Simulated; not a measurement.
# SiGeH₂ (triplet): PBE, r2SCAN, PBE0, B3LYP, CAM-B3LYP over vertical spin and charge gaps and displaced geometries, cc-pVDZ

Aim: run SiGeH₂ (triplet) with these functionals over vertical spin and charge gaps and displaced geometries, and hold them against the top wave-function level at the same points.

The runs use an electronic-structure code, Gaussian basis; cc-pVDZ, all electrons in the functionals.

Plan: PBE, r2SCAN, PBE0, B3LYP, CAM-B3LYP, at charge 0, triplet; charge 0, singlet; charge 0, quintet; charge 1, doublet; charge 1, quartet; displaced geometry v1; displaced geometry v2 (not every functional at every point).

23 further runs of the same task are left out: 7 that didn't finish, 16 set aside as unsound or not needed.

### 1 The system

The geometry is a PBE0/def2-TZVP stationary point (not a proven minimum). No spin-orbit coupling is included. The filled d shell of Ge may be among the frozen orbitals whatever the setting's name suggests; the logs give the count.

4 atoms, charge 0, spin multiplicity 3.

Atoms are counted from 1 here; the program's logs count them from 0.

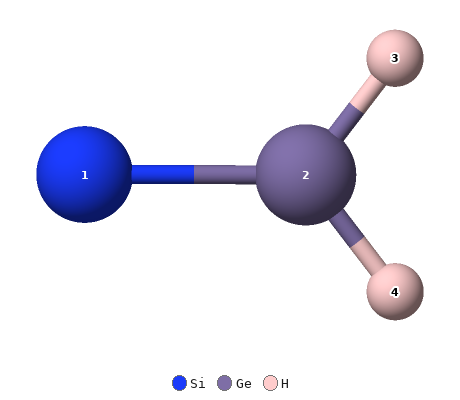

The structure; silicon blue, germanium purple, hydrogen pink; atoms are numbered from 1 in the order of the file.

No dispersion term is added. B3LYP takes the VWN-RPA correlation.

The geometry shown and the zero of energy belong to the point charge 0, triplet. The yardstick, UCCSDT(Q), and other wave-function levels (R restricted, U unrestricted, valence and pair active spaces) come from earlier runs.

### 2 PBE, charge 0, triplet

in.yaml

```yaml
crystal:
  periodic: [false, false, false]
  atoms:
    - {symbol: Si, position_ang: [0.000000, 0.000000, 1.710377]}
    - {symbol: Ge, position_ang: [0.000000, 0.000000, -0.618031]}
    - {symbol: H, position_ang: [0.000000, 1.233005, -1.559134]}
    - {symbol: H, position_ang: [0.000000, -1.233005, -1.559134]}
basis:
  gaussian: {orbitals: cc-pVDZ}
magnetization: {spin_polarized: true, initial_magnetization: 2}
hamiltonian: {xc: {name: PBE}}
output: {orbitals: {seedname: orbitals}}
```

Command:

```sh
$ dft run in.yaml --threads 1 --pin off --events-out ev --progress --plain --max-ram 2393MiB
```

Output (excerpt; [...] marks lines left out):

```text
Functional definition: PBE
  name "PBE"
  cite "Perdew, Burke & Ernzerhof, Phys. Rev. Lett. 77, 3865 (1996) doi:10.1103/PhysRevLett.77.3865"
  parent pbe
[...]
598 factors; integrals over basis functions are off by at most 1.2e-3 eV
[...]
mean field -64411.93254126 eV, -2367.0948609155 hartree, gradient 1.0e-5 eV, S^2 2.005786; 9 other end points of the search recorded, 0 dependent functions left out
reference -64411.93257304 eV, -2367.0948620834 hartree; 25, 23 occupied and 30, 32 virtual orbitals, 598 factors
Total energy: -64411.93257304 eV, -2367.0948620834 hartree
```

It took 7 s on 1 thread of Arm Neoverse V1, shared host.

From the report: ⟨S²⟩ of the determinant 2.006 (pure triplet: 2.00).

### 3 PBE, charge 0, singlet

Changes to in.yaml since step 2:

```diff
@@ -9,3 +9,3 @@
   gaussian: {orbitals: cc-pVDZ}
-magnetization: {spin_polarized: true, initial_magnetization: 2}
+magnetization: {spin_polarized: true, initial_magnetization: 0}
 hamiltonian: {xc: {name: PBE}}
```

The command is unchanged.

Output (excerpt; [...] marks lines left out):

```text
Functional definition: PBE
  name "PBE"
  cite "Perdew, Burke & Ernzerhof, Phys. Rev. Lett. 77, 3865 (1996) doi:10.1103/PhysRevLett.77.3865"
  parent pbe
[...]
598 factors; integrals over basis functions are off by at most 1.2e-3 eV
[...]
mean field -64412.19065126 eV, -2367.1043462827 hartree, gradient 9.2e-6 eV, S^2 0.318967; 17 other end points of the search recorded, 0 dependent functions left out
reference -64412.19068105 eV, -2367.1043473775 hartree; 24, 24 occupied and 31, 31 virtual orbitals, 598 factors
Total energy: -64412.19068105 eV, -2367.1043473775 hartree
```

Wall time 11 s (1 thread of Arm Neoverse V1, shared host).

From the report: ⟨S²⟩ of the determinant 0.319 (pure singlet: 0.00).

From charge 0, triplet: -0.258 eV.

### 4 PBE, charge 0, quintet

Changes to in.yaml since step 3:

```diff
@@ -9,3 +9,3 @@
   gaussian: {orbitals: cc-pVDZ}
-magnetization: {spin_polarized: true, initial_magnetization: 0}
+magnetization: {spin_polarized: true, initial_magnetization: 4}
 hamiltonian: {xc: {name: PBE}}
```

Same command.

Output (excerpt; [...] marks lines left out):

```text
Functional definition: PBE
  name "PBE"
  cite "Perdew, Burke & Ernzerhof, Phys. Rev. Lett. 77, 3865 (1996) doi:10.1103/PhysRevLett.77.3865"
  parent pbe
[...]
598 factors; integrals over basis functions are off by at most 1.2e-3 eV
[...]
mean field -64409.35912222 eV, -2367.0002895101 hartree, gradient 1.8e-5 eV, S^2 6.002258; 0 other end points of the search recorded, 0 dependent functions left out
reference -64409.35915536 eV, -2367.0002907278 hartree; 26, 22 occupied and 29, 33 virtual orbitals, 598 factors
Total energy: -64409.35915536 eV, -2367.0002907278 hartree
```

It took 1.9 s on 1 thread of Arm Neoverse V1, shared host.

From the report: ⟨S²⟩ of the determinant 6.002 (pure quintet: 6.00).

From charge 0, triplet: +2.573 eV.

### 5 PBE, charge 1, doublet

Changes to in.yaml since step 4:

```diff
@@ -9,3 +9,4 @@
   gaussian: {orbitals: cc-pVDZ}
-magnetization: {spin_polarized: true, initial_magnetization: 4}
+total_charge: 1
+magnetization: {spin_polarized: true, initial_magnetization: 1}
 hamiltonian: {xc: {name: PBE}}
```

Same command.

Output (excerpt; [...] marks lines left out):

```text
Functional definition: PBE
  name "PBE"
  cite "Perdew, Burke & Ernzerhof, Phys. Rev. Lett. 77, 3865 (1996) doi:10.1103/PhysRevLett.77.3865"
  parent pbe
[...]
598 factors; integrals over basis functions are off by at most 1.2e-3 eV
[...]
mean field -64404.47715226 eV, -2366.8208804232 hartree, gradient 2.3e-5 eV, S^2 0.753409; 6 other end points of the search recorded, 0 dependent functions left out
reference -64404.47718238 eV, -2366.8208815300 hartree; 24, 23 occupied and 31, 32 virtual orbitals, 598 factors
Total energy: -64404.47718238 eV, -2366.8208815300 hartree
```

It took 3.6 s on 1 thread of Arm Neoverse V1, shared host.

From the report: ⟨S²⟩ of the determinant 0.753 (pure doublet: 0.75).

From charge 0, triplet: +7.455 eV.

### 6 PBE, charge 1, quartet

Changes to in.yaml since step 5:

```diff
@@ -10,3 +10,3 @@
 total_charge: 1
-magnetization: {spin_polarized: true, initial_magnetization: 1}
+magnetization: {spin_polarized: true, initial_magnetization: 3}
 hamiltonian: {xc: {name: PBE}}
```

Same command.

Output (excerpt; [...] marks lines left out):

```text
Functional definition: PBE
  name "PBE"
  cite "Perdew, Burke & Ernzerhof, Phys. Rev. Lett. 77, 3865 (1996) doi:10.1103/PhysRevLett.77.3865"
  parent pbe
[...]
598 factors; integrals over basis functions are off by at most 1.2e-3 eV
[...]
mean field -64402.94477618 eV, -2366.7645666409 hartree, gradient 7.5e-5 eV, S^2 3.750888; 3 other end points of the search recorded, 0 dependent functions left out
reference -64402.94480829 eV, -2366.7645678208 hartree; 25, 22 occupied and 30, 33 virtual orbitals, 598 factors
Total energy: -64402.94480829 eV, -2366.7645678208 hartree
```

Run time: 3.2 s. Hardware: 1 thread of Arm Neoverse V1, shared host.

From the report: ⟨S²⟩ of the determinant 3.751 (pure quartet: 3.75).

From charge 0, triplet: +8.988 eV.

### 7 PBE, displaced geometry v1

in.yaml

```yaml
crystal:
  periodic: [false, false, false]
  atoms:
    - {symbol: Si, position_ang: [0.000673, 0.011182, 1.719025]}
    - {symbol: Ge, position_ang: [-0.000161, -0.004960, -0.620536]}
    - {symbol: H, position_ang: [0.047803, 1.287355, -1.604252]}
    - {symbol: H, position_ang: [-0.054973, -1.241469, -1.574450]}
basis:
  gaussian: {orbitals: cc-pVDZ}
magnetization: {spin_polarized: true, initial_magnetization: 2}
hamiltonian: {xc: {name: PBE}}
output: {orbitals: {seedname: orbitals}}
```

Launched as before.

Output (excerpt; [...] marks lines left out):

```text
Functional definition: PBE
  name "PBE"
  cite "Perdew, Burke & Ernzerhof, Phys. Rev. Lett. 77, 3865 (1996) doi:10.1103/PhysRevLett.77.3865"
  parent pbe
[...]
598 factors; integrals over basis functions are off by at most 1.3e-3 eV
[...]
mean field -64411.92518327 eV, -2367.0945905141 hartree, gradient 2.8e-5 eV, S^2 2.005760; 3 other end points of the search recorded, 0 dependent functions left out
reference -64411.92521511 eV, -2367.0945916843 hartree; 25, 23 occupied and 30, 32 virtual orbitals, 598 factors
Total energy: -64411.92521511 eV, -2367.0945916843 hartree
```

Wall time 3 s (1 thread of Arm Neoverse V1, shared host).

From the report: ⟨S²⟩ of the determinant 2.006 (pure triplet: 2.00).

From charge 0, triplet: +0.007 eV.

### 8 PBE, displaced geometry v2

in.yaml

```yaml
crystal:
  periodic: [false, false, false]
  atoms:
    - {symbol: Si, position_ang: [0.117485, -0.004906, 1.701934]}
    - {symbol: Ge, position_ang: [-0.047389, 0.003467, -0.614880]}
    - {symbol: H, position_ang: [0.029232, 1.204049, -1.564163]}
    - {symbol: H, position_ang: [0.112340, -1.317231, -1.545949]}
basis:
  gaussian: {orbitals: cc-pVDZ}
magnetization: {spin_polarized: true, initial_magnetization: 2}
hamiltonian: {xc: {name: PBE}}
output: {orbitals: {seedname: orbitals}}
```

Launched as before.

Output (excerpt; [...] marks lines left out):

```text
Functional definition: PBE
  name "PBE"
  cite "Perdew, Burke & Ernzerhof, Phys. Rev. Lett. 77, 3865 (1996) doi:10.1103/PhysRevLett.77.3865"
  parent pbe
[...]
598 factors; integrals over basis functions are off by at most 1.3e-3 eV
[...]
mean field -64411.89736356 eV, -2367.0935681586 hartree, gradient 4.3e-5 eV, S^2 2.006201; 3 other end points of the search recorded, 0 dependent functions left out
reference -64411.89739574 eV, -2367.0935693411 hartree; 25, 23 occupied and 30, 32 virtual orbitals, 598 factors
Total energy: -64411.89739574 eV, -2367.0935693411 hartree
```

It took 3 s on 1 thread of Arm Neoverse V1, shared host.

From the report: ⟨S²⟩ of the determinant 2.006 (pure triplet: 2.00).

From charge 0, triplet: +0.035 eV.

### 9 r2SCAN, charge 0, triplet

in.yaml

```yaml
crystal:
  periodic: [false, false, false]
  atoms:
    - {symbol: Si, position_ang: [0.000000, 0.000000, 1.710377]}
    - {symbol: Ge, position_ang: [0.000000, 0.000000, -0.618031]}
    - {symbol: H, position_ang: [0.000000, 1.233005, -1.559134]}
    - {symbol: H, position_ang: [0.000000, -1.233005, -1.559134]}
basis:
  gaussian: {orbitals: cc-pVDZ}
magnetization: {spin_polarized: true, initial_magnetization: 2}
hamiltonian: {xc: {name: r2SCAN}}
```

The command is unchanged.

Output (excerpt; [...] marks lines left out):

```text
Functional definition: r2SCAN
  name "r2SCAN"
  cite "Furness, Kaplan, Ning, Perdew & Sun, J. Phys. Chem. Lett. 11, 8208 (2020) doi:10.1021/acs.jpclett.0c02405"
  cite "Furness, Kaplan, Ning, Perdew & Sun, J. Phys. Chem. Lett. 11, 9248 (2020) doi:10.1021/acs.jpclett.0c03077"
  parent r2scan
[...]
598 factors; integrals over basis functions are off by at most 1.2e-3 eV
[...]
mean field -64423.50427532 eV, -2367.5201142984 hartree, gradient 2.8e-5 eV, S^2 2.012491; 4 other end points of the search recorded, 0 dependent functions left out
reference -64423.50428546 eV, -2367.5201146709 hartree; 25, 23 occupied and 30, 32 virtual orbitals, 598 factors
Total energy: -64423.50428546 eV, -2367.5201146709 hartree
```

It took 8.5 s on 1 thread of Arm Neoverse V1, shared host.

From the report: ⟨S²⟩ of the determinant 2.012 (pure triplet: 2.00).

### 10 r2SCAN, charge 0, singlet

Changes to in.yaml since step 9:

```diff
@@ -9,3 +9,4 @@
   gaussian: {orbitals: cc-pVDZ}
-magnetization: {spin_polarized: true, initial_magnetization: 2}
+magnetization: {spin_polarized: true, initial_magnetization: 0}
 hamiltonian: {xc: {name: r2SCAN}}
+output: {forces: true}
```

The command is unchanged.

Output:

```text
Functional definition: r2SCAN
  name "r2SCAN"
  cite "Furness, Kaplan, Ning, Perdew & Sun, J. Phys. Chem. Lett. 11, 8208 (2020) doi:10.1021/acs.jpclett.0c02405"
  cite "Furness, Kaplan, Ning, Perdew & Sun, J. Phys. Chem. Lett. 11, 9248 (2020) doi:10.1021/acs.jpclett.0c03077"
  parent r2scan
  parameter k0 = 0.174
  parameter k1 = 0.065
  parameter a1 = 4.9479
  exchange = r2scan_x(k0 = k0, k1 = k1, a1 = a1)
  correlation = r2scan_c
598 factors; integrals over basis functions are off by at most 1.2e-3 eV
mean field evaluation 1: about -64422.6020 eV, gradient 9.4e0 eV
mean field evaluation 2: about -64415.8745 eV, gradient 2.7e1 eV
mean field evaluation 4: about -64423.5833 eV, gradient 5.4e-1 eV
mean field evaluation 8: about -64423.5845 eV, gradient 3.1e-3 eV
mean field evaluation 16: about -64423.6703 eV, gradient 2.7e-1 eV
mean field evaluation 32: about -64419.5918 eV, gradient 1.0e1 eV
mean field evaluation 64: about -64423.6573 eV, gradient 4.0e-1 eV
mean field -64423.67449144 eV, -2367.5263696253 hartree, gradient 2.5e-5 eV, S^2 0.501190; 13 other end points of the search recorded, 0 dependent functions left out
the calculation of the forces begins
reference -64423.67450112 eV, -2367.5263699813 hartree; 24, 24 occupied and 31, 31 virtual orbitals, 598 factors
Total energy: -64423.67450112 eV, -2367.5263699813 hartree
Atom 0 at     0.000000     0.000000     1.710377 Å, force     0.000000    -0.000000    -0.768999 eV/Å
Atom 1 at     0.000000     0.000000    -0.618031 Å, force    -0.000000    -0.000000     0.495921 eV/Å
Atom 2 at     0.000000     1.233005    -1.559134 Å, force     0.000000     0.002541     0.136539 eV/Å
Atom 3 at     0.000000    -1.233005    -1.559134 Å, force    -0.000000    -0.002541     0.136539 eV/Å
Dipole moment:    -0.000000    -0.000000    -0.079986 e Å
```

Run time: 21 s. Hardware: 1 thread of Arm Neoverse V1, shared host.

From the report: ⟨S²⟩ of the determinant 0.501 (pure singlet: 0.00). The determinant is far from a pure spin state, so its energy mixes those of several spin states (harmless only where they are near-degenerate, as at dissociation).

From charge 0, triplet: -0.170 eV.

### 11 r2SCAN, charge 0, quintet

Changes to in.yaml since step 10:

```diff
@@ -9,4 +9,3 @@
   gaussian: {orbitals: cc-pVDZ}
-magnetization: {spin_polarized: true, initial_magnetization: 0}
+magnetization: {spin_polarized: true, initial_magnetization: 4}
 hamiltonian: {xc: {name: r2SCAN}}
-output: {forces: true}
```

Launched as before.

Output (excerpt; [...] marks lines left out):

```text
Functional definition: r2SCAN
  name "r2SCAN"
  cite "Furness, Kaplan, Ning, Perdew & Sun, J. Phys. Chem. Lett. 11, 8208 (2020) doi:10.1021/acs.jpclett.0c02405"
  cite "Furness, Kaplan, Ning, Perdew & Sun, J. Phys. Chem. Lett. 11, 9248 (2020) doi:10.1021/acs.jpclett.0c03077"
  parent r2scan
[...]
598 factors; integrals over basis functions are off by at most 1.2e-3 eV
[...]
mean field -64421.18210385 eV, -2367.4347760711 hartree, gradient 4.1e-5 eV, S^2 6.005625; 0 other end points of the search recorded, 0 dependent functions left out
reference -64421.18211438 eV, -2367.4347764580 hartree; 26, 22 occupied and 29, 33 virtual orbitals, 598 factors
Total energy: -64421.18211438 eV, -2367.4347764580 hartree
```

It took 4.3 s on 1 thread of Arm Neoverse V1, shared host.

From the report: ⟨S²⟩ of the determinant 6.006 (pure quintet: 6.00).

From charge 0, triplet: +2.322 eV.

### 12 r2SCAN, charge 1, doublet

Changes to in.yaml since step 11:

```diff
@@ -9,3 +9,5 @@
   gaussian: {orbitals: cc-pVDZ}
-magnetization: {spin_polarized: true, initial_magnetization: 4}
+total_charge: 1
+magnetization: {spin_polarized: true, initial_magnetization: 1}
 hamiltonian: {xc: {name: r2SCAN}}
+output: {forces: true}
```

Same command.

Output:

```text
Functional definition: r2SCAN
  name "r2SCAN"
  cite "Furness, Kaplan, Ning, Perdew & Sun, J. Phys. Chem. Lett. 11, 8208 (2020) doi:10.1021/acs.jpclett.0c02405"
  cite "Furness, Kaplan, Ning, Perdew & Sun, J. Phys. Chem. Lett. 11, 9248 (2020) doi:10.1021/acs.jpclett.0c03077"
  parent r2scan
  parameter k0 = 0.174
  parameter k1 = 0.065
  parameter a1 = 4.9479
  exchange = r2scan_x(k0 = k0, k1 = k1, a1 = a1)
  correlation = r2scan_c
598 factors; integrals over basis functions are off by at most 1.2e-3 eV
mean field evaluation 1: about -64414.2330 eV, gradient 1.2e1 eV
mean field evaluation 2: about -64403.7889 eV, gradient 3.5e1 eV
mean field evaluation 4: about -64415.8424 eV, gradient 1.9e0 eV
mean field evaluation 8: about -64415.8767 eV, gradient 4.5e-2 eV
mean field evaluation 16: about -64415.8768 eV, gradient 4.3e-5 eV
mean field evaluation 32: about -64414.7905 eV, gradient 3.6e-1 eV
mean field -64415.87675492 eV, -2367.2398080939 hartree, gradient 1.9e-5 eV, S^2 0.756475; 5 other end points of the search recorded, 0 dependent functions left out
the calculation of the forces begins
reference -64415.87676540 eV, -2367.2398084791 hartree; 24, 23 occupied and 31, 32 virtual orbitals, 598 factors
Total energy: -64415.87676540 eV, -2367.2398084791 hartree
Atom 0 at     0.000000     0.000000     1.710377 Å, force    -0.000000    -0.000000     0.540228 eV/Å
Atom 1 at     0.000000     0.000000    -0.618031 Å, force     0.000000     0.000000    -1.218404 eV/Å
Atom 2 at     0.000000     1.233005    -1.559134 Å, force    -0.000000    -0.015208     0.339088 eV/Å
Atom 3 at     0.000000    -1.233005    -1.559134 Å, force    -0.000000     0.015208     0.339088 eV/Å
Dipole moment:     0.000000     0.000000     0.415549 e Å
```

Run time: 12 s. Hardware: 1 thread of Arm Neoverse V1, shared host.

From the report: ⟨S²⟩ of the determinant 0.756 (pure doublet: 0.75).

From charge 0, triplet: +7.628 eV.

### 13 r2SCAN, charge 1, quartet

Changes to in.yaml since step 12:

```diff
@@ -10,3 +10,3 @@
 total_charge: 1
-magnetization: {spin_polarized: true, initial_magnetization: 1}
+magnetization: {spin_polarized: true, initial_magnetization: 3}
 hamiltonian: {xc: {name: r2SCAN}}
```

The command is unchanged.

Output:

```text
Functional definition: r2SCAN
  name "r2SCAN"
  cite "Furness, Kaplan, Ning, Perdew & Sun, J. Phys. Chem. Lett. 11, 8208 (2020) doi:10.1021/acs.jpclett.0c02405"
  cite "Furness, Kaplan, Ning, Perdew & Sun, J. Phys. Chem. Lett. 11, 9248 (2020) doi:10.1021/acs.jpclett.0c03077"
  parent r2scan
  parameter k0 = 0.174
  parameter k1 = 0.065
  parameter a1 = 4.9479
  exchange = r2scan_x(k0 = k0, k1 = k1, a1 = a1)
  correlation = r2scan_c
598 factors; integrals over basis functions are off by at most 1.2e-3 eV
mean field evaluation 1: about -64412.8183 eV, gradient 1.2e1 eV
mean field evaluation 2: about -64408.7275 eV, gradient 2.2e1 eV
mean field evaluation 4: about -64414.5218 eV, gradient 4.8e-1 eV
mean field evaluation 8: about -64414.5245 eV, gradient 1.8e-2 eV
mean field evaluation 16: about -64412.3963 eV, gradient 6.3e0 eV
mean field -64414.52453721 eV, -2367.1901150096 hartree, gradient 5.3e-5 eV, S^2 3.752529; 3 other end points of the search recorded, 0 dependent functions left out
the calculation of the forces begins
reference -64414.52454813 eV, -2367.1901154108 hartree; 25, 22 occupied and 30, 33 virtual orbitals, 598 factors
Total energy: -64414.52454813 eV, -2367.1901154108 hartree
Atom 0 at     0.000000     0.000000     1.710377 Å, force     0.000000     0.000000    -0.422822 eV/Å
Atom 1 at     0.000000     0.000000    -0.618031 Å, force    -0.000000    -0.000000    -0.833890 eV/Å
Atom 2 at     0.000000     1.233005    -1.559134 Å, force     0.000000     0.229883     0.628356 eV/Å
Atom 3 at     0.000000    -1.233005    -1.559134 Å, force     0.000000    -0.229883     0.628356 eV/Å
Dipole moment:     0.000000     0.000000     0.367708 e Å
```

Run time: 9 s. Hardware: 1 thread of Arm Neoverse V1, shared host.

From the report: ⟨S²⟩ of the determinant 3.753 (pure quartet: 3.75).

From charge 0, triplet: +8.980 eV.

### 14 r2SCAN, displaced geometry v1

in.yaml

```yaml
crystal:
  periodic: [false, false, false]
  atoms:
    - {symbol: Si, position_ang: [0.000673, 0.011182, 1.719025]}
    - {symbol: Ge, position_ang: [-0.000161, -0.004960, -0.620536]}
    - {symbol: H, position_ang: [0.047803, 1.287355, -1.604252]}
    - {symbol: H, position_ang: [-0.054973, -1.241469, -1.574450]}
basis:
  gaussian: {orbitals: cc-pVDZ}
magnetization: {spin_polarized: true, initial_magnetization: 2}
hamiltonian: {xc: {name: r2SCAN}}
```

Same command.

Output (excerpt; [...] marks lines left out):

```text
Functional definition: r2SCAN
  name "r2SCAN"
  cite "Furness, Kaplan, Ning, Perdew & Sun, J. Phys. Chem. Lett. 11, 8208 (2020) doi:10.1021/acs.jpclett.0c02405"
  cite "Furness, Kaplan, Ning, Perdew & Sun, J. Phys. Chem. Lett. 11, 9248 (2020) doi:10.1021/acs.jpclett.0c03077"
  parent r2scan
[...]
598 factors; integrals over basis functions are off by at most 1.3e-3 eV
[...]
mean field -64423.47062517 eV, -2367.5188776782 hartree, gradient 3.1e-5 eV, S^2 2.012495; 1 other end points of the search recorded, 0 dependent functions left out
reference -64423.47063531 eV, -2367.5188780508 hartree; 25, 23 occupied and 30, 32 virtual orbitals, 598 factors
Total energy: -64423.47063531 eV, -2367.5188780508 hartree
```

Wall time 5.5 s (1 thread of Arm Neoverse V1, shared host).

From the report: ⟨S²⟩ of the determinant 2.012 (pure triplet: 2.00).

From charge 0, triplet: +0.034 eV.

[end of part 1 of 3]
